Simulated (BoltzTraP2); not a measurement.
# InP: S against the chemical potential

InP, hexagonal, space group P6₃mc (No. 186), a = 4.111 Å and c = 6.755 Å. Bands from the unnamed code with LDA, interpolated and summed by BoltzTraP2 with a constant relaxation time.

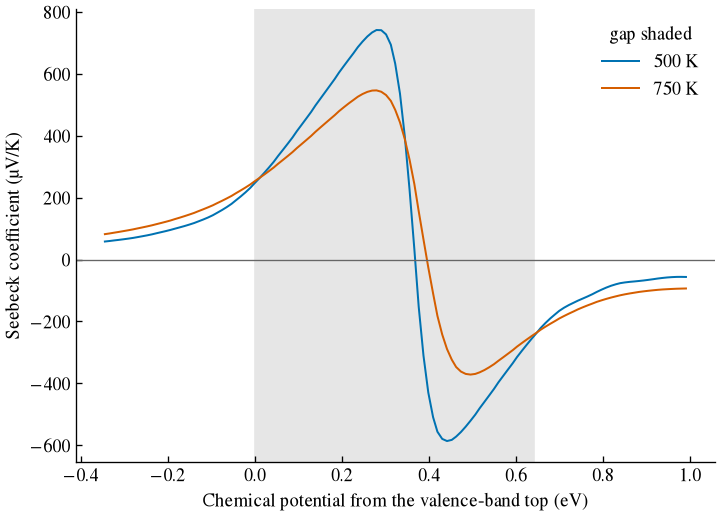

At 500 K S reaches 741 µV/K on the hole side of the gap and −586 µV/K on the electron side. It passes through zero at 0.37 eV, where the parts of holes and electrons cancel. The rule of Goldsmid and Sharp, E_g ≈ 2e|S|T at the largest |S|, gives 0.74 eV; the gap of these bands is 0.64 eV. The rule is rough where one side conducts better than the other, as here. LDA tends to make gaps too small, and the peaks with them. The bands have no spin–orbit coupling, which in a crystal with In shifts and splits the band edges somewhat. InP usually takes another structure.

Values given without a source come from calculations.

Measured cost of this study's runs, whether or not they are used above (LDA, InP, 4 atoms), all on 2 threads of AMD EPYC 7B13 (Zen 3), shared host:

| program | run | k-mesh | cutoff | dense mesh | wall time |
| --- | --- | --- | --- | --- | --- |
| unnamed code | cell relaxation | 12×12×6 | 420 eV | – | 13 s |
| unnamed code | SCF, dense-mesh levels and bands, from a saved state | 12×12×6 | 420 eV | 18×18×10 | 24 s |
| BoltzTraP2 | BoltzTraP2 interpolation and integration | – | – | 18×18×10 | 5.8 s |
